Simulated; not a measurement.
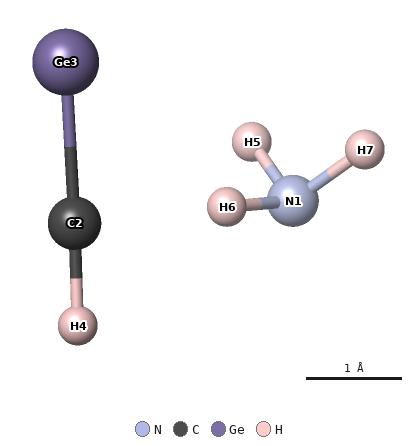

The structure as given in the input (ball-and-stick view, seen at a tilt; atoms are numbered from 1 in the order of the input). Sticks mark near contacts.

Single-point calculation of CH$_{4}$GeN (charge −1)

- system: CH$_{4}$GeN, charge −1
- method: RKS PBE-D4/def2-TZVPPD

The geometry comes from this level: PBE0-D4/def2-TZVPD.

## Output
```
Functional definition: PBE
  name "PBE"
  cite "Perdew, Burke & Ernzerhof, Phys. Rev. Lett. 77, 3865 (1996) doi:10.1103/PhysRevLett.77.3865"
  parent pbe
  parameter kappa = 0.804
  parameter beta = 0.06672455060314922
  exchange = pbe_x(kappa = kappa, mu = beta*pi^2/3)
  correlation = pbe_c(beta = beta)
962 factors; their error is unknown
mean field evaluation 1: about -59085.6511 eV, gradient 7.5e1 eV
mean field evaluation 2: about -59002.5222 eV, gradient 1.5e2 eV
mean field evaluation 4: about -59090.2017 eV, gradient 4.9e1 eV
mean field evaluation 8: about -59098.5676 eV, gradient 8.0e-1 eV
mean field evaluation 16: about -59098.5545 eV, gradient 1.3e-3 eV
mean field -59098.55447245 eV, -2171.8318184236 hartree, gradient 7.6e-5 eV, S^2 0.000000; 0 other end points of the search recorded, 0 dependent functions left out
reference -59098.55451862 eV, -2171.8318201204 hartree; 25, 25 occupied and 171, 171 virtual orbitals, 962 factors
Total energy: -59098.66844917 eV, -2171.8360069908 hartree
```

This output came from the following input.

## The input
```yaml
crystal:
  periodic: [false, false, false]
  atoms:
    - {symbol: N, position_ang: [0.661374, 1.337431, -0.684881]}
    - {symbol: C, position_ang: [-0.113924, -1.620491, 0.807868]}
    - {symbol: Ge, position_ang: [-1.768970, -1.220139, 1.004943]}
    - {symbol: H, position_ang: [0.925780, -1.906656, 0.699346]}
    - {symbol: H, position_ang: [0.017283, 1.397555, -1.467953]}
    - {symbol: H, position_ang: [0.419123, 0.445293, -0.232072]}
    - {symbol: H, position_ang: [0.342297, 2.041449, -0.025930]}
basis:
  gaussian: {orbitals: "def2-TZVPPD.json"}
total_charge: -1
hamiltonian: {xc: pbe, dispersion: d4}
```

Run as:
```bash
dft run in.yaml --threads 2 --pin off --events-out ev --progress --plain --max-ram 4352MiB
```

## Key numbers

| quantity | value |
| --- | --- |
| outcome | converged |
| total energy | −59098.6684 eV |
| mean-field energy | −59098.5545 eV |
| dispersion energy | −0.1139 eV |
| SCF solution under orbital rotations | stable |
| hardware | 2 threads of Arm Neoverse V2, 23 GiB of memory available, shared host |
| wall time | 1.8 s (CPU time 3.4 s) |
| peak memory | 0.2 GiB |
